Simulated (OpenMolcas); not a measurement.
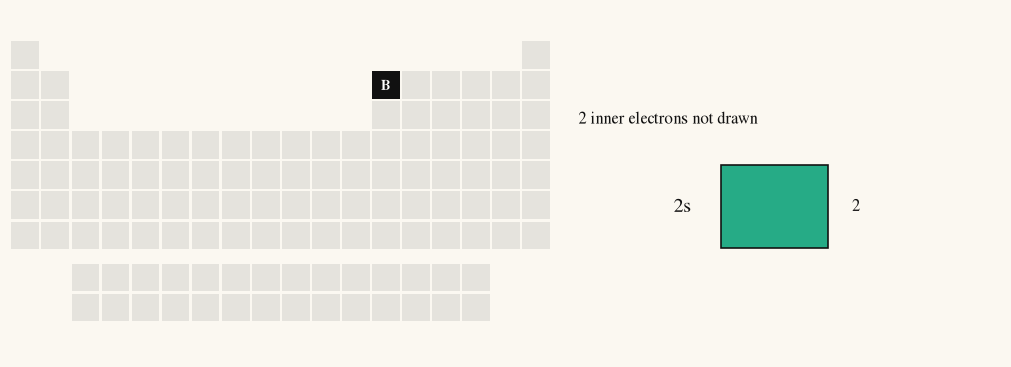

Figure 1. Left, the place of boron in the periodic table; right, the outer shells of the leading configuration of the lowest level: a box for each of the 2l + 1 orbitals, shaded by the share of the shell that is filled, with the electron count at the right.

**Multiconfigurational calculation for B⁺**

B⁺. Computed at this level: state-averaged SS-CASPT2, IPEA shift 0.15, sigma2 shift 0.4 hartree, active space 2 electrons in the shells 2s 2p, basis ANO-RCC-VQZP, DKH3 scalar Hamiltonian, spin-orbit coupling by RASSI with atomic mean-field integrals (OpenMolcas).

Input:
```
&GATEWAY
Coord
1

B 0.0 0.0 0.0
Basis=ANO-RCC-VQZP
Group=XYZ
NoMove
AngMom=0.0 0.0 0.0
AMFI
&SEWARD
Relativistic=R03O02
&RASSCF
FileOrb=start.orb
Symmetry=1
Spin=3
nActEl=2 0 0
Inactive=1 0
Ras2=1 3
CIRoot=3 3 1
SDav=3
CIMx=300
Iter=120 100
PrWF=0.3
OrbListing=Nothing
MaxOrb=0
Atom
>>> COPY $Project.JobIph JOB001
&RASSCF
FileOrb=start.orb
Symmetry=1
Spin=1
nActEl=2 0 0
Inactive=1 0
Ras2=1 3
CIRoot=7 7 1
SDav=7
CIMx=300
Iter=120 100
PrWF=0.3
OrbListing=Nothing
MaxOrb=0
Atom
>>> COPY $Project.JobIph JOB002
&RASSCF
FileOrb=start.orb
Symmetry=2
Spin=3
nActEl=2 0 0
Inactive=1 0
Ras2=1 3
CIRoot=3 3 1
SDav=3
CIMx=300
Iter=120 100
PrWF=0.3
OrbListing=Nothing
MaxOrb=0
Atom
>>> COPY $Project.JobIph JOB003
&RASSCF
FileOrb=start.orb
Symmetry=2
Spin=1
nActEl=2 0 0
Inactive=1 0
Ras2=1 3
CIRoot=3 3 1
SDav=3
CIMx=300
Iter=120 100
PrWF=0.3
OrbListing=Nothing
MaxOrb=0
Atom
>>> COPY $Project.JobIph JOB004
&RASSI
NrOfJobIphs=4 3 7 3 3
1 2 3
1 2 3 4 5 6 7
1 2 3
1 2 3
IphNames
JOB001
JOB002
JOB003
JOB004
EJob
SpinOrbit
DIPRint=1.0
SOCoupling=1000.0
Subsets=2
MEES
Property=10
'ANGMOM' 1 'ANGMOM' 2 'ANGMOM' 3 'MLTPL  1' 1 'MLTPL  1' 2 'MLTPL  1' 3
'AMFI' 1 'AMFI' 2 'AMFI' 3 'MLTPL  2' 6
SOProperty=3
'ANGMOM' 1 'ANGMOM' 2 'ANGMOM' 3
>>> COPY JOB001 $Project.JobIph
&CASPT2
Multistate=3 1 2 3
Frozen=1 0
IPEA=0.15
Sig2=0.4
MaxIter=60
WThr=0.0 0.3 0.05
PrWF=0.5
NoMix
>>> COPY JOB002 $Project.JobIph
&CASPT2
Multistate=7 1 2 3 4 5 6 7
Frozen=1 0
IPEA=0.15
Sig2=0.4
MaxIter=60
WThr=0.0 0.3 0.05
PrWF=0.5
NoMix
>>> COPY JOB003 $Project.JobIph
&CASPT2
Multistate=3 1 2 3
Frozen=1 0
IPEA=0.15
Sig2=0.4
MaxIter=60
WThr=0.0 0.3 0.05
PrWF=0.5
NoMix
>>> COPY JOB004 $Project.JobIph
&CASPT2
Multistate=3 1 2 3
Frozen=1 0
IPEA=0.15
Sig2=0.4
MaxIter=60
WThr=0.0 0.3 0.05
PrWF=0.5
NoMix
```

The file start.orb holds starting orbitals from an earlier step. A driver script formed the levels outside the program, from RASSI's spin-orbit matrix and the CASPT2 energies (for multi-state variants, the effective Hamiltonian), averaged over the components of each term or state. The log and the time are those of the CASPT2 step.

Command:
```bash
OMP_NUM_THREADS=1 MOLCAS_MEM=2252 MOLCAS_PROJECT=a pymolcas a.inp > a.log  # once for each step of the input, in one work folder
```

Log (extracts):
```
--- CASPT2 ---
Orbital specifications:
      -----------------------

      Symmetry species                           1   2
                                                ag  au
      Frozen orbitals                            1   0
      Inactive orbitals                          0   0
      Active orbitals                            1   3
      Secondary orbitals                        27  23
      Deleted orbitals                           0   0
      Number of basis functions                 29  26
Type of calculation                        MS-CASPT2
      Fock operator                              state-specific
      IPEA shift                                 0.15
      Real shift                                 0.00
      Imaginary shift                            0.00
      Sigma^2 regularizer                        0.40
      The input orbitals will be transformed to quasi-canonical
Reference energy:         -23.8407008741
      E2 (Non-variational):      -0.0079851885
      Shift correction:          -0.0000023300
      E2 (Variational):          -0.0079875186
      Total energy:             -23.8486883927
      Residual norm:              0.0000006594
      Reference weight:           0.99639
      Contributions to the CASPT2 correlation energy
      Active & Virtual Only:         -0.0079851885
      One Inactive Excited:           0.0000000000
      Two Inactive Excited:           0.0000000000
Reference energy:         -23.8407008741
      E2 (Non-variational):      -0.0079851885
      Shift correction:          -0.0000023300
      E2 (Variational):          -0.0079875186
      Total energy:             -23.8486883927
      Residual norm:              0.0000006594
      Reference weight:           0.99639
      Contributions to the CASPT2 correlation energy
      Active & Virtual Only:         -0.0079851885
      One Inactive Excited:           0.0000000000
      Two Inactive Excited:           0.0000000000
::    CASPT2 Root  1     Total energy:    -23.84868839
::    CASPT2 Root  2     Total energy:    -23.84868839
::    CASPT2 Root  3     Total energy:    -23.84868839
::    MS-CASPT2 Root  1     Total energy:    -23.84868839
::    MS-CASPT2 Root  2     Total energy:    -23.84868839
::    MS-CASPT2 Root  3     Total energy:    -23.84868839
--- CASPT2 ---
Orbital specifications:
      -----------------------

      Symmetry species                           1   2
                                                ag  au
      Frozen orbitals                            1   0
      Inactive orbitals                          0   0
      Active orbitals                            1   3
      Secondary orbitals                        27  23
      Deleted orbitals                           0   0
      Number of basis functions                 29  26
Type of calculation                        MS-CASPT2
      Fock operator                              state-specific
      IPEA shift                                 0.15
      Real shift                                 0.00
      Imaginary shift                            0.00
      Sigma^2 regularizer                        0.40
      The input orbitals will be transformed to quasi-canonical
Reference energy:         -24.2982124978
      E2 (Non-variational):      -0.0053055409
      Shift correction:          -0.0000045616
      E2 (Variational):          -0.0053101024
      Total energy:             -24.3035226002
      Residual norm:              0.0000001177
      Reference weight:           0.99730
      Contributions to the CASPT2 correlation energy
      Active & Virtual Only:         -0.0053055409
      One Inactive Excited:           0.0000000000
      Two Inactive Excited:           0.0000000000
Reference energy:         -23.7851227960
      E2 (Non-variational):      -0.0405187597
      Shift correction:          -0.0010845878
      E2 (Variational):          -0.0416033475
      Total energy:             -23.8267261434
      Residual norm:              0.0000000926
      Reference weight:           0.96700
      Contributions to the CASPT2 correlation energy
      Active & Virtual Only:         -0.0405187597
      One Inactive Excited:           0.0000000000
      Two Inactive Excited:           0.0000000000
::    CASPT2 Root  1     Total energy:    -24.30352260
::    CASPT2 Root  2     Total energy:    -23.82672614
::    CASPT2 Root  3     Total energy:    -23.82673277
::    CASPT2 Root  4     Total energy:    -23.82672561
::    CASPT2 Root  5     Total energy:    -23.82673313
::    CASPT2 Root  6     Total energy:    -23.82673198
::    CASPT2 Root  7     Total energy:    -23.70725618
::    MS-CASPT2 Root  1     Total energy:    -24.30371214
::    MS-CASPT2 Root  2     Total energy:    -23.82673330
::    MS-CASPT2 Root  3     Total energy:    -23.82673307
::    MS-CASPT2 Root  4     Total energy:    -23.82673191
::    MS-CASPT2 Root  5     Total energy:    -23.82672597
::    MS-CASPT2 Root  6     Total energy:    -23.82672541
::    MS-CASPT2 Root  7     Total energy:    -23.70706660
--- CASPT2 ---
Orbital specifications:
      -----------------------

      Symmetry species                           1   2
                                                ag  au
      Frozen orbitals                            1   0
      Inactive orbitals                          0   0
      Active orbitals                            1   3
      Secondary orbitals                        27  23
      Deleted orbitals                           0   0
      Number of basis functions                 29  26
Type of calculation                        MS-CASPT2
      Fock operator                              state-specific
      IPEA shift                                 0.15
      Real shift                                 0.00
      Imaginary shift                            0.00
      Sigma^2 regularizer                        0.40
      The input orbitals will be transformed to quasi-canonical
Reference energy:         -24.1264625507
      E2 (Non-variational):      -0.0062163800
      Shift correction:          -0.0000041974
      E2 (Variational):          -0.0062205774
      Total energy:             -24.1326831281
      Residual norm:              0.0000007395
      Reference weight:           0.99626
      Contributions to the CASPT2 correlation energy
      Active & Virtual Only:         -0.0062163800
      One Inactive Excited:           0.0000000000
      Two Inactive Excited:           0.0000000000
Reference energy:         -24.1264625507
      E2 (Non-variational):      -0.0062163800
      Shift correction:          -0.0000041974
      E2 (Variational):          -0.0062205774
      Total energy:             -24.1326831281
      Residual norm:              0.0000007395
      Reference weight:           0.99626
      Contributions to the CASPT2 correlation energy
      Active & Virtual Only:         -0.0062163800
      One Inactive Excited:           0.0000000000
      Two Inactive Excited:           0.0000000000
::    CASPT2 Root  1     Total energy:    -24.13268313
::    CASPT2 Root  2     Total energy:    -24.13268313
::    CASPT2 Root  3     Total energy:    -24.13268313
::    MS-CASPT2 Root  1     Total energy:    -24.13268313
::    MS-CASPT2 Root  2     Total energy:    -24.13268313
::    MS-CASPT2 Root  3     Total energy:    -24.13268313
--- CASPT2 ---
Orbital specifications:
      -----------------------

      Symmetry species                           1   2
                                                ag  au
      Frozen orbitals                            1   0
      Inactive orbitals                          0   0
      Active orbitals                            1   3
      Secondary orbitals                        27  23
      Deleted orbitals                           0   0
      Number of basis functions                 29  26
Type of calculation                        MS-CASPT2
      Fock operator                              state-specific
      IPEA shift                                 0.15
      Real shift                                 0.00
      Imaginary shift                            0.00
      Sigma^2 regularizer                        0.40
      The input orbitals will be transformed to quasi-canonical
Reference energy:         -23.9189731851
      E2 (Non-variational):      -0.0416772816
      Shift correction:          -0.0000237105
      E2 (Variational):          -0.0417009920
      Total energy:             -23.9606741771
      Residual norm:              0.0000002702
      Reference weight:           0.97581
      Contributions to the CASPT2 correlation energy
      Active & Virtual Only:         -0.0416772816
      One Inactive Excited:           0.0000000000
      Two Inactive Excited:           0.0000000000
Reference energy:         -23.9189731851
      E2 (Non-variational):      -0.0416772816
      Shift correction:          -0.0000237105
      E2 (Variational):          -0.0417009920
      Total energy:             -23.9606741772
      Residual norm:              0.0000002702
      Reference weight:           0.97581
      Contributions to the CASPT2 correlation energy
      Active & Virtual Only:         -0.0416772816
      One Inactive Excited:           0.0000000000
      Two Inactive Excited:           0.0000000000
::    CASPT2 Root  1     Total energy:    -23.96067418
::    CASPT2 Root  2     Total energy:    -23.96067418
::    CASPT2 Root  3     Total energy:    -23.96067418
::    MS-CASPT2 Root  1     Total energy:    -23.96067418
::    MS-CASPT2 Root  2     Total energy:    -23.96067418
::    MS-CASPT2 Root  3     Total energy:    -23.96067418
```

Spin-orbit levels, grouped by J and assigned:

```tsv
Configuration	Level	E (cm⁻¹)	LS purity (%)	Landé g
2s²	¹S₀	0	100	–
2s 2p	³P°₀	37,480	100	–
2s 2p	³P°₁	37,490	100	1.501
2s 2p	³P°₂	37,500	100	1.501
2s 2p	¹P°₁	75,250	100	1.000
2p²	³P₀	99,810	100	–
2p²	³P₁	99,820	100	1.501
2p²	³P₂	99,830	100	1.501
2p²	¹D₂	104,600	100	1.000
2p²	¹S₀	130,900	100	–
```

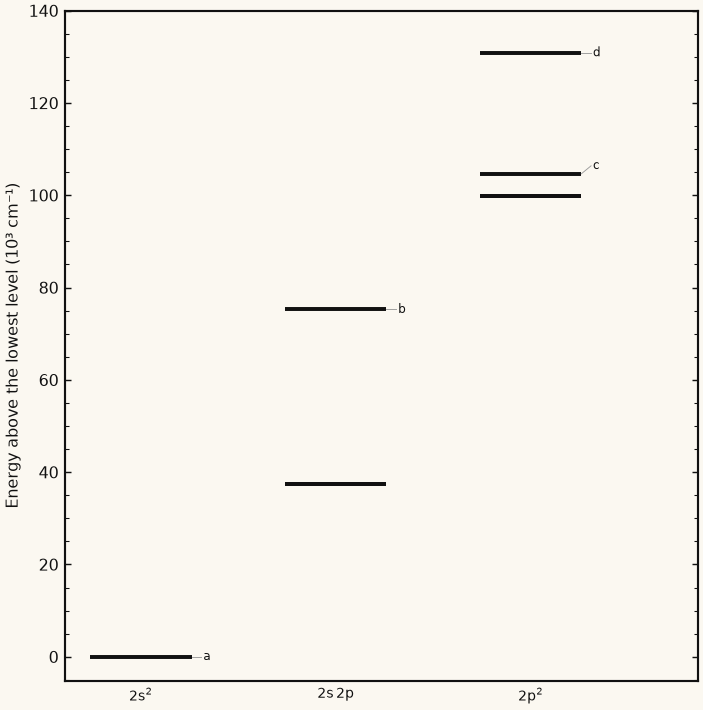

Figure 2. The lowest computed levels of B II (B⁺), 4 of them lettered. a: 2s² ¹S₀ at 0; b: 2s 2p ¹P°₁ at 75,200 cm⁻¹; c: 2p² ¹D₂ at 105,000 cm⁻¹; d: 2p² ¹S₀ at 131,000 cm⁻¹.

Summary:

- outcome: converged
- lowest level: 2s² ¹S₀
- first excited level: 2s 2p ³P°₀, 37,480 cm⁻¹ (measured: 37,336)
- energy of the lowest spin-free term: −24.30352 hartree
- energy of the lowest spin-orbit level: −24.30352 hartree
- CASPT2 correlation energy: −0.0053 hartree
- largest spread among components of a term: 1.7 cm⁻¹
- lowest reference weight: 0.967
- hardware: 1 CPU thread, shared host
- wall time: 1.8 s

Remarks:

The run is of multi-state type; this report uses its single-state energies. Caveats: only configurations of the active space are included.
